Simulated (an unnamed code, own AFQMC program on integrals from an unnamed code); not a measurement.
# AlSiH (singlet): quantum Monte Carlo beside coupled cluster, 6-31G, part 2 of 3

unnamed code, Gaussian basis, and an in-house AFQMC program on its integrals; all values are calculated; 6-31G, frozen cores.

### 16 r2SCAN (unrestricted)

in.yaml

```yaml
crystal:
  periodic: [false, false, false]
  atoms:
    - {symbol: Si, position_ang: [0.000000, 0.000000, 2.100805]}
    - {symbol: Al, position_ang: [0.000000, 0.000000, -0.252999]}
    - {symbol: H, position_ang: [0.000000, 0.000000, -1.847805]}
basis:
  gaussian: {orbitals: def2-TZVP}
magnetization: {spin_polarized: true, initial_magnetization: 0}
hamiltonian: {xc: {name: r2SCAN}}
```

On the command line:

```bash
dft run in.yaml --threads 1 --pin off --events-out ev --progress --plain --max-ram 5632MiB --backend cpu
```

Output, shortened:

```text
Functional definition: r2SCAN
  name "r2SCAN"
  cite "Furness, Kaplan, Ning, Perdew & Sun, J. Phys. Chem. Lett. 11, 8208 (2020) doi:10.1021/acs.jpclett.0c02405"
  cite "Furness, Kaplan, Ning, Perdew & Sun, J. Phys. Chem. Lett. 11, 9248 (2020) doi:10.1021/acs.jpclett.0c03077"
  parent r2scan
[...]
555 factors; their error is unknown
[...]
mean field -14486.54368034 eV, -532.3706609204 hartree, gradient 1.9e-5 eV, S^2 1.021796; 9 other end points of the search recorded, 0 dependent functions left out
reference -14486.54369423 eV, -532.3706614309 hartree; 14, 14 occupied and 66, 66 virtual orbitals, 555 factors
Total energy: -14486.54369423 eV, -532.3706614309 hartree
```

It took 20 s on 1 thread of AMD EPYC 7R13 (Zen 3), shared host; peak memory 1.5 GiB.

From the report: ⟨S²⟩ of the determinant 1.022 (pure singlet: 0.00). The determinant is far from a pure spin state, so its energy mixes those of several spin states (harmless only where they are near-degenerate, as at dissociation).

### 17 PBE0 (unrestricted)

in.yaml: that of step 16 with these lines changed.

```diff
@@ -9,2 +9,3 @@
 magnetization: {spin_polarized: true, initial_magnetization: 0}
-hamiltonian: {xc: {name: r2SCAN}}
+hamiltonian: {xc: {name: PBE0}}
+output: {orbitals: {seedname: orbitals}}
```

The command is unchanged.

Output, shortened:

```text
Functional definition: PBE0
  name "PBE0"
  cite "Adamo & Barone, J. Chem. Phys. 110, 6158 (1999) doi:10.1063/1.478522"
  cite "Perdew, Burke & Ernzerhof, Phys. Rev. Lett. 77, 3865 (1996) doi:10.1103/PhysRevLett.77.3865"
  parent pbe
[...]
591 factors; their error is unknown
[...]
mean field -14481.56878397 eV, -532.1878368509 hartree, gradient 1.0e-5 eV, S^2 1.012958; 5 other end points of the search recorded, 0 dependent functions left out
reference -14481.56880940 eV, -532.1878377855 hartree; 14, 14 occupied and 66, 66 virtual orbitals, 591 factors
Total energy: -14481.56880940 eV, -532.1878377855 hartree
```

Run time: 7.5 s. Hardware: 1 thread of AMD EPYC 7R13 (Zen 3), shared host; peak memory 1.5 GiB.

From the report: ⟨S²⟩ of the determinant 1.013 (pure singlet: 0.00). The determinant is far from a pure spin state, so its energy mixes those of several spin states (harmless only where they are near-degenerate, as at dissociation).

### 18 B3LYP (unrestricted)

in.yaml: that of step 17 with these lines changed.

```diff
@@ -9,3 +9,2 @@
 magnetization: {spin_polarized: true, initial_magnetization: 0}
-hamiltonian: {xc: {name: PBE0}}
-output: {orbitals: {seedname: orbitals}}
+hamiltonian: {xc: {name: B3LYP}}
```

Same command.

Output, shortened:

```text
Functional definition: B3LYP
  name "B3LYP"
  cite "Stephens, Devlin, Chabalowski & Frisch, J. Phys. Chem. 98, 11623 (1994) doi:10.1021/j100096a001"
  cite "Becke, Phys. Rev. A 38, 3098 (1988) doi:10.1103/PhysRevA.38.3098"
  cite "Lee, Yang & Parr, Phys. Rev. B 37, 785 (1988) doi:10.1103/PhysRevB.37.785"
  cite "Vosko, Wilk & Nusair, Can. J. Phys. 58, 1200 (1980) doi:10.1139/p80-159"
[...]
564 factors; their error is unknown
[...]
mean field -14489.17965498 eV, -532.4675312019 hartree, gradient 7.9e-6 eV, S^2 1.008613; 5 other end points of the search recorded, 0 dependent functions left out
reference -14489.17985628 eV, -532.4675385994 hartree; 14, 14 occupied and 66, 66 virtual orbitals, 564 factors
Total energy: -14489.17985628 eV, -532.4675385994 hartree
```

Wall time 6 s (1 thread of AMD EPYC 7R13 (Zen 3), shared host); peak memory 1.5 GiB.

From the report: ⟨S²⟩ of the determinant 1.009 (pure singlet: 0.00). The determinant is far from a pure spin state, so its energy mixes those of several spin states (harmless only where they are near-degenerate, as at dissociation).

### 19 wB97M-V (unrestricted)

in.yaml: that of step 18 with these lines changed.

```diff
@@ -9,2 +9,3 @@
 magnetization: {spin_polarized: true, initial_magnetization: 0}
-hamiltonian: {xc: {name: B3LYP}}
+hamiltonian: {xc: {name: wB97M-V}}
+output: {orbitals: {seedname: orbitals}}
```

Launched as before.

Output, shortened:

```text
Functional definition: wB97M-V
  name "wB97M-V"
  cite "Mardirossian & Head-Gordon, J. Chem. Phys. 144, 214110 (2016) doi:10.1063/1.4952647"
  cite "Becke, J. Chem. Phys. 107, 8554 (1997) doi:10.1063/1.475007"
  cite "Vydrov & Van Voorhis, J. Chem. Phys. 133, 244103 (2010) doi:10.1063/1.3521275"
  # Of w^i u^j: cxij and so on, Table III.
[...]
  gx(w, u) = 1 - cx + cx01*u + cx10*w
[...]
      + integral(e_c_pw_mod_opposite_spin*gos(b97_w_opposite, b97_u_opposite)) + vv10(b, c)
555 factors; their error is unknown
136 factors; integrals over basis functions are off by at most 1.1e-4 eV
[...]
mean field -14486.70243802 eV, -532.3764951578 hartree, gradient 2.2e-5 eV, S^2 1.002413; 5 other end points of the search recorded, 0 dependent functions left out
reference -14486.70247466 eV, -532.3764965041 hartree; 14, 14 occupied and 66, 66 virtual orbitals, 555 factors
Total energy: -14486.70247466 eV, -532.3764965041 hartree
```

Run time: 14 s. Hardware: 1 thread of AMD EPYC 7R13 (Zen 3), shared host; peak memory 1.5 GiB.

From the report: ⟨S²⟩ of the determinant 1.002 (pure singlet: 0.00). The determinant is far from a pure spin state, so its energy mixes those of several spin states (harmless only where they are near-degenerate, as at dissociation).

### 20 B2PLYP (unrestricted)

in.yaml: that of step 19 with these lines changed.

```diff
@@ -9,3 +9,3 @@
 magnetization: {spin_polarized: true, initial_magnetization: 0}
-hamiltonian: {xc: {name: wB97M-V}}
-output: {orbitals: {seedname: orbitals}}
+hamiltonian: {xc: {name: B2PLYP}}
+correlation: {electrons: outside_noble_gas}
```

Launched as before.

Output, shortened:

```text
Functional definition: B2PLYP
  name "B2PLYP"
  cite "Grimme, J. Chem. Phys. 124, 034108 (2006) doi:10.1063/1.2148954"
  cite "Becke, Phys. Rev. A 38, 3098 (1988) doi:10.1103/PhysRevA.38.3098"
  cite "Lee, Yang & Parr, Phys. Rev. B 37, 785 (1988) doi:10.1103/PhysRevB.37.785"
[...]
498 factors; integrals over basis functions are off by at most 1.1e-3 eV
[...]
mean field -14480.05949099 eV, -532.1323713569 hartree, gradient 2.5e-6 eV, S^2 1.014669; 6 other end points of the search recorded, 0 dependent functions left out
10 core orbitals not correlated: weight in the atoms' cores, before any rotation towards them, 1.000 or more for the frozen orbitals, at most 0.000 for the correlated occupied ones
reference -14480.05961685 eV, -532.1323759822 hartree; 4, 4 occupied and 66, 66 virtual orbitals, 498 factors
second order -4.92688117 eV of doubles, -0.00000000 eV of singles
Total energy: -14481.38987476 eV, -532.1812620590 hartree
```

Wall time 7 s (1 thread of AMD EPYC 7R13 (Zen 3), shared host); peak memory 1.5 GiB.

From the report: ⟨S²⟩ of the determinant 1.015 (pure singlet: 0.00). The determinant is far from a pure spin state, so its energy mixes those of several spin states (harmless only where they are near-degenerate, as at dissociation).

### 21 Phaseless AFQMC, CISD trial on RHF

It reads the integrals that the CCSD(T) run on this determinant wrote.

On the command line:

```bash
afqmc ham --method phaseless --trial cisd --walkers 4000 --populations 20 --least-time 60 --time-step 0.005 --steps-per-block 50 --equilibration-blocks 28 --max-blocks 4000 --target-error 0.00017 --factor-cut 1e-05 --seed 527 --release-times 0.24,0.51,0.99,1.62,2.4 --release-step 0.03 --release-every 3 --taylor-order 6
```

Output:

```text
orbitals 18  electrons 4 4  factors 103 of 310
reference energy -531.24607728 Eh
CCSD correlation -0.09853188 Eh in 14 cycles, weight of the determinant in the CISD state 0.8605
energy of the start -531.344616 Eh
 block  time / (1/Eh)  mean weight  energy / Eh
     1     0.250  0.9999  -531.343712
     2     0.500  1.0001  -531.343560
     3     0.750  0.9999  -531.343791
     4     1.000  0.9999  -531.344200
     5     1.250  0.9999  -531.344591
     6     1.500  1.0000  -531.345046
     7     1.750  0.9999  -531.345395
     8     2.000  1.0000  -531.345699
     9     2.250  1.0000  -531.346088
    10     2.500  0.9999  -531.346529
    11     2.750  0.9998  -531.346809
    12     3.000  0.9999  -531.347133
    13     3.250  0.9998  -531.347521
    14     3.500  1.0000  -531.347708
    15     3.750  0.9999  -531.347863
    16     4.000  1.0001  -531.347918
    17     4.250  1.0000  -531.347845
    18     4.500  0.9999  -531.347935
    19     4.750  1.0001  -531.347988
    20     5.000  0.9999  -531.348179
    21     5.250  1.0001  -531.348351
    22     5.500  0.9999  -531.348066
    23     5.750  1.0002  -531.348288
    24     6.000  1.0001  -531.348388
    25     6.250  0.9999  -531.348884
    26     6.500  1.0000  -531.348790
    27     6.750  1.0000  -531.348481
    28     7.000  1.0000  -531.348161
    29     7.250  1.0000  -531.348547
    30     7.500  0.9998  -531.348265
    31     7.750  1.0000  -531.348272
    32     8.000  0.9999  -531.348478
    33     8.250  1.0001  -531.348129
    34     8.500  1.0000  -531.348456
    35     8.750  1.0001  -531.348284
    36     9.000  1.0001  -531.348290
    37     9.250  1.0001  -531.348231
    38     9.500  1.0000  -531.348326
    39     9.750  1.0000  -531.348437
    40    10.000  0.9999  -531.348537
    41    10.250  1.0001  -531.348334
    42    10.500  1.0000  -531.348274
    43    10.750  1.0000  -531.348734
    44    11.000  1.0002  -531.348543
    45    11.250  1.0001  -531.348252
    46    11.500  1.0001  -531.348022
    47    11.750  1.0001  -531.348022
    48    12.000  0.9999  -531.348303
    49    12.250  0.9999  -531.348559
    50    12.500  1.0002  -531.349149
    51    12.750  1.0000  -531.348556
    52    13.000  1.0000  -531.348314
    53    13.250  1.0001  -531.348063
    54    13.500  1.0000  -531.348520
    55    13.750  0.9998  -531.348081
    56    14.000  0.9997  -531.348292
    57    14.250  0.9999  -531.348357
    58    14.500  1.0001  -531.348458
    59    14.750  1.0000  -531.348568
    60    15.000  1.0000  -531.348286
    61    15.250  1.0000  -531.347684
    62    15.500  0.9999  -531.348203
    63    15.750  1.0001  -531.347761
    64    16.000  1.0000  -531.347824
    65    16.250  1.0001  -531.347979
    66    16.500  0.9999  -531.348016
    67    16.750  1.0000  -531.348081
    68    17.000  1.0000  -531.348353
    69    17.250  1.0000  -531.348642
    70    17.500  0.9999  -531.348594
    71    17.750  1.0000  -531.348750
    72    18.000  1.0001  -531.348607
    73    18.250  1.0000  -531.348350
    74    18.500  0.9999  -531.348089
    75    18.750  1.0001  -531.348565
    76    19.000  0.9999  -531.348827
    77    19.250  1.0000  -531.348167
    78    19.500  1.0000  -531.347995
error from the spread of 20 populations
released: time / (1/Eh)  energy / Eh  error  mean overlap
  0.24  -531.348443  0.000137  1.0010
  0.51  -531.348512  0.000113  1.0029
  0.99  -531.348576  0.000107  1.0033
  1.62  -531.348861  0.000102  1.0069
  2.40  -531.349011  0.000089  1.0072
energy -531.348329 +/- 0.000149 Eh
```

Energy -14458.7246 ± 0.0041 eV. Caveats: constraint bias not in the error.

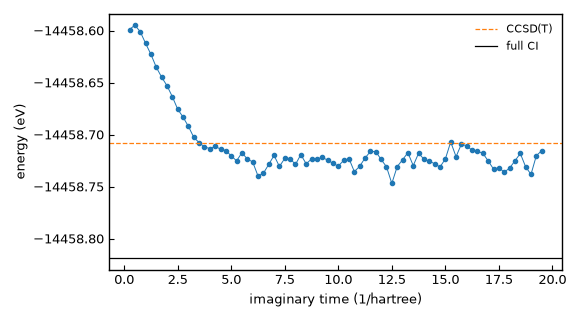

Block energies along the walk.

### 22 Phaseless AFQMC, single-determinant trial on RHF

It reads the integrals that the CCSD(T) run on this determinant wrote.

On the command line:

```bash
afqmc ham --method phaseless --trial hf --walkers 4000 --populations 20 --least-time 40 --time-step 0.005 --steps-per-block 20 --equilibration-blocks 112 --max-blocks 4000 --target-error 0.0008500000000000001 --factor-cut 1e-05 --seed 5491 --taylor-order 6
```

Output:

```text
orbitals 18  electrons 4 4  factors 103 of 310
reference energy -531.24607728 Eh
CCSD correlation -0.09853188 Eh in 14 cycles, weight of the determinant in the CISD state 0.8605
energy of the start -531.246077 Eh
 block  time / (1/Eh)  mean weight  energy / Eh
     1     0.100  1.0002  -531.255204
     2     0.200  1.0004  -531.263411
     3     0.300  1.0003  -531.270704
     4     0.400  1.0004  -531.276866
     5     0.500  1.0003  -531.282527
     6     0.600  1.0004  -531.288034
     7     0.700  1.0004  -531.292938
     8     0.800  1.0003  -531.296662
     9     0.900  1.0002  -531.299782
    10     1.000  1.0002  -531.303065
    13     1.300  1.0002  -531.311793
    19     1.900  1.0001  -531.324725
    25     2.500  0.9999  -531.330843
    31     3.100  1.0000  -531.335501
    37     3.700  1.0000  -531.336527
    43     4.300  1.0000  -531.340039
    49     4.900  1.0001  -531.343095
    55     5.500  1.0001  -531.345074
    61     6.100  0.9999  -531.342068
    67     6.700  1.0001  -531.345497
    73     7.300  1.0000  -531.342779
    79     7.900  1.0000  -531.347128
    85     8.500  1.0000  -531.346759
    91     9.100  0.9999  -531.349898
    97     9.700  0.9999  -531.347043
   103    10.300  1.0000  -531.351522
   109    10.900  1.0000  -531.348333
   115    11.500  1.0000  -531.346147
   121    12.100  1.0000  -531.349178
   127    12.700  1.0000  -531.347919
   133    13.300  1.0001  -531.347596
   139    13.900  1.0000  -531.347300
   145    14.500  1.0002  -531.348738
   151    15.100  0.9998  -531.347474
   157    15.700  1.0000  -531.348650
   163    16.300  0.9999  -531.346123
   169    16.900  0.9999  -531.342781
   175    17.500  1.0001  -531.343952
   181    18.100  1.0002  -531.349467
   187    18.700  0.9998  -531.349330
   193    19.300  1.0000  -531.347487
   199    19.900  0.9998  -531.346754
   205    20.500  1.0000  -531.351191
   211    21.100  1.0000  -531.349123
   217    21.700  1.0000  -531.346784
   223    22.300  0.9999  -531.347653
   229    22.900  0.9999  -531.346379
   235    23.500  0.9998  -531.349763
   241    24.100  0.9998  -531.351458
   247    24.700  1.0000  -531.352095
error from the spread of 20 populations
energy -531.348287 +/- 0.000791 Eh
```

Energy -14458.7235 ± 0.0215 eV. Caveats: constraint bias not in the error.

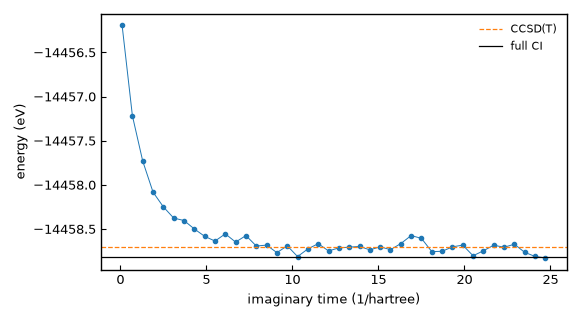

Block energies along the walk.

### 23 Free-projection AFQMC, single-determinant trial on RHF (settings varied)

It reads the integrals that the CCSD(T) run on this determinant wrote.

On the command line:

```bash
afqmc ham --method free --trial hf --walkers 20 --time-step 0.05 --max-blocks 30 --target-error 0.00068 --factor-cut 1e-05 --seed 8246 --times 0,2,5,8,12 --taylor-order 8
```

Output:

```text
orbitals 18  electrons 4 4  factors 103 of 310
reference energy -531.24607728 Eh
CCSD correlation -0.09853188 Eh in 14 cycles, weight of the determinant in the CISD state 0.8605
repeat  energy at the last time / Eh  error
    10  -531.355886  0.018737
    20  -531.382660  0.022183
    30  -531.366088  0.018107
time / (1/Eh)  energy / Eh  error  mean overlap
  0.00  -531.337037  0.004473  1.0000
  2.00  -531.344733  0.003618  1.0004
  5.00  -531.346544  0.004641  1.1278
  8.00  -531.356903  0.012569  1.0222
 12.00  -531.366088  0.018107  0.8654
energy -531.366088 +/- 0.018107 Eh
```

Energy -14459.2079 ± 0.4927 eV. The run doesn't count as converged. Caveats: remainder of the start not in the error; phase noise grows fast; error above the target.

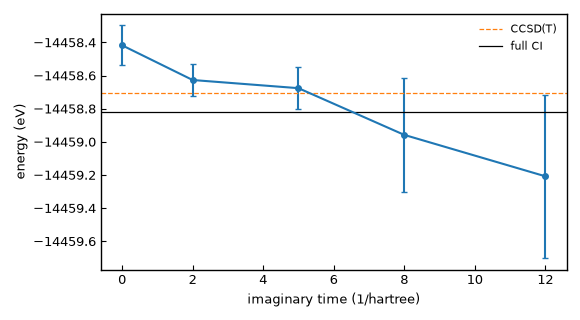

Energy against projection time, with error bars.

### 24 UHF

in.yaml: that of step 20 with these lines changed.

```diff
@@ -7,5 +7,5 @@
 basis:
-  gaussian: {orbitals: def2-TZVP}
+  gaussian: {orbitals: 6-31G}
 magnetization: {spin_polarized: true, initial_magnetization: 0}
-hamiltonian: {xc: {name: B2PLYP}}
-correlation: {electrons: outside_noble_gas}
+hamiltonian: {xc: hf}
+output: {orbitals: {seedname: orbitals}}
```

On the command line:

```bash
dft run in.yaml --threads 1 --pin off --events-out ev --progress --plain --max-ram 16896MiB --backend cuda --devices 0, --max-vram 18GiB
```

Output, shortened:

```text
Functional definition: HF
  name "HF"
  cite "Fock, Z. Phys. 61, 126 (1930) doi:10.1007/BF01340294"
  parent pbe
[...]
310 factors; integrals over basis functions are off by at most 1.4e-4 eV
[...]
mean field -14456.64586105 eV, -531.2719363269 hartree, gradient 2.4e-5 eV, S^2 1.000003; 8 other end points of the search recorded, 0 dependent functions left out
reference -14456.64586105 eV, -531.2719363269 hartree; 14, 14 occupied and 14, 14 virtual orbitals, 310 factors
Total energy: -14456.64586105 eV, -531.2719363269 hartree
```

Run time: 3.5 s. Hardware: 1 × NVIDIA H100 80GB HBM3 with 1 thread of AMD EPYC 7R13 (Zen 3), shared host; peak host memory 1.5 GiB.

From the report: ⟨S²⟩ of the determinant 1.000 (pure singlet: 0.00). The determinant is far from a pure spin state, so its energy mixes those of several spin states (harmless only where they are near-degenerate, as at dissociation).

### 25 CCSD(T) on UHF

in.yaml: that of step 24 with these lines changed.

```diff
@@ -9,3 +9,2 @@
 magnetization: {spin_polarized: true, initial_magnetization: 0}
-hamiltonian: {xc: hf}
-output: {orbitals: {seedname: orbitals}}
+correlation: {method: ccsd_t, electrons: outside_noble_gas, hamiltonian_folder: ham}
```

The command is unchanged.

Output, shortened:

```text
Functional definition: HF
  name "HF"
  cite "Fock, Z. Phys. 61, 126 (1930) doi:10.1007/BF01340294"
  parent pbe
[...]
310 factors; integrals over basis functions are off by at most 1.4e-4 eV
[...]
mean field -14456.64586105 eV, -531.2719363269 hartree, gradient 1.6e-6 eV, S^2 1.000003; 25 other end points of the search recorded, 0 dependent functions left out
determinant -14456.64586105 eV, -531.2719363269 hartree, with singles and doubles -14459.05153983 eV, -531.3603433917 hartree
[...]
reference -14456.64586105 eV, -531.2719363269 hartree; 4, 4 occupied and 14, 14 virtual orbitals, 310 factors
second order -1.73907896 eV of doubles, -0.00000000 eV of singles
cycle   1  -2.44614050 eV  change   -1.1e-6 eV  update   3.8e-6
perturbative correction -0.13774937 eV, -0.0050621959 hartree
WARN: the results are in doubt because among natural orbitals full CI differs from the method by +0.450 eV
Total energy: -14459.22975091 eV, -531.3668925282 hartree
In doubt: among natural orbitals full CI differs from the method by +0.450 eV
```

Run time: 27 s. Hardware: 1 × NVIDIA H100 80GB HBM3 with 1 thread of AMD EPYC 7R13 (Zen 3), shared host; peak host memory 1.5 GiB.

From the report: ⟨S²⟩ of the determinant 1.000 (pure singlet: 0.00); correlation -2.5839 eV; T1 0.030; largest double amplitude 0.28. The determinant is far from a pure spin state, so its energy mixes those of several spin states (harmless only where they are near-degenerate, as at dissociation). The program marks this result as in doubt; its last lines say why.

This run also writes the integrals to the folder ham.

### 26 CCSDT(Q) on UHF

in.yaml: that of step 25 with these lines changed.

```diff
@@ -9,2 +9,2 @@
 magnetization: {spin_polarized: true, initial_magnetization: 0}
-correlation: {method: ccsd_t, electrons: outside_noble_gas, hamiltonian_folder: ham}
+correlation: {method: ccsdt_q, electrons: outside_noble_gas}
```

The command is unchanged.

Output, shortened:

```text
Functional definition: HF
  name "HF"
  cite "Fock, Z. Phys. 61, 126 (1930) doi:10.1007/BF01340294"
  parent pbe
[...]
541 factors; integrals over basis functions are off by at most 6.1e-8 eV
[...]
mean field -14456.64592794 eV, -531.2719387851 hartree, gradient 1.9e-6 eV, S^2 1.000003; 23 other end points of the search recorded, 0 dependent functions left out
determinant -14456.64592794 eV, -531.2719387851 hartree, with singles and doubles -14459.05160792 eV, -531.3603458937 hartree
[...]
second order -1.73910007 eV of doubles, -0.00000000 eV of singles
cycle   1  -2.12325691 eV  change   -3.8e-1 eV  update   9.1e-2
[...]
cycle  25  -2.74113078 eV  change   -1.5e-8 eV  update   1.2e-7
perturbative correction -0.03741459 eV, -0.0013749609 hartree
WARN: the results are in doubt because among natural orbitals full CI differs from the method by +0.579 eV
Total energy: -14459.42447331 eV, -531.3740484443 hartree
In doubt: among natural orbitals full CI differs from the method by +0.579 eV
```

Wall time 28 s (1 × NVIDIA H100 80GB HBM3 with 1 thread of AMD EPYC 7R13 (Zen 3), shared host); peak host memory 1.5 GiB.

From the report: ⟨S²⟩ of the determinant 1.000 (pure singlet: 0.00); correlation -2.7785 eV; T1 0.023; largest double amplitude 0.79. The determinant is far from a pure spin state, so its energy mixes those of several spin states (harmless only where they are near-degenerate, as at dissociation). Mind the lines of doubt at the end of the log.

[end of part 2 of 3]
